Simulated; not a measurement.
System: As$_{4}$S, space group I4/mmm, 5 atoms in the cell.

```xyz
5
Lattice="-2.1735 2.1735 5.8054 2.1735 -2.1735 5.8054 2.1735 2.1735 -5.8054" Properties=species:S:1:pos:R:3 pbc="T T T"
As    0.0000    0.0000    7.2365
As    0.0000    2.1735    2.9027
As    2.1735    0.0000    2.9027
As    0.0000    0.0000    4.3743
S     0.0000    0.0000    0.0000
```

Computed with an electronic-structure code: DFT PBE, scalar-relativistic, plane waves, PAW, no spin polarisation, 12×12×12 k mesh, 420 eV cutoff, Gaussian smearing of 0.1 eV.

What will the band structure and density of states look like? The path is Γ–X–P–N–Γ–M–S|S0–Γ|X–R|G–M.

A metal: 3 bands cross the Fermi level along this path. Bands cross the Fermi level on Γ–X, P–N, N–Γ, Γ–M, M–S, S0–Γ and G–M, and not on X–P and X–R. At X the nearest levels lie 0.19 eV below and 1.14 eV above the Fermi level. The density of states at the Fermi level is about 3 per eV and cell (mean within 0.25 eV), or 0.6 per atom.

The structure is an invented one, so it need not be a known or stable phase.

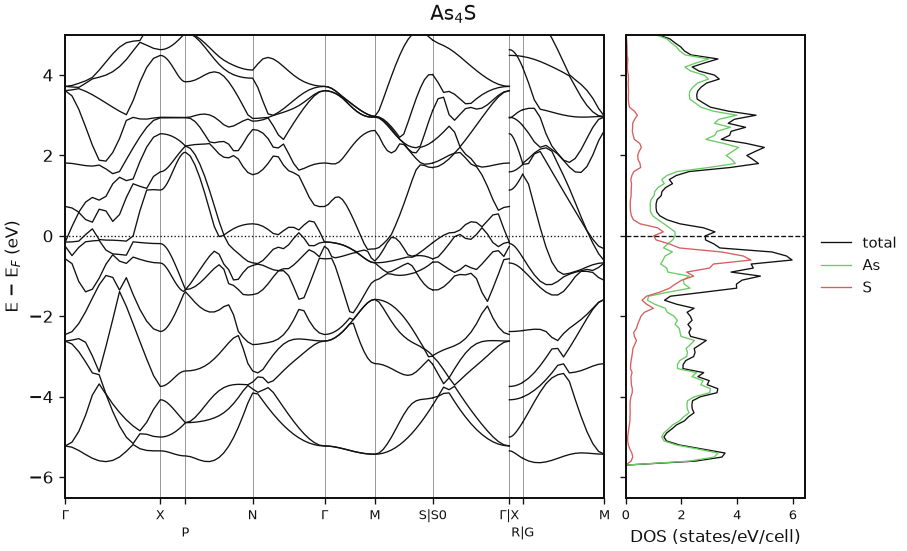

Band structure and density of states. Energies are counted from the Fermi level. The partial curves are projected on Löwdin-orthogonalised atomic shells.

Cost: the PBE single point behind this (5 atoms in its input) took 3.2 min of wall time on one thread of Intel Xeon at 2.7 GHz, with a peak memory of 1.1 GiB. Launch command: `dft run input.yaml --threads 1 --pin off --max-ram 2560MiB --backend cpu --events-out ev --progress --plain --runs-dir out`. The host was shared, and the program was a development build.
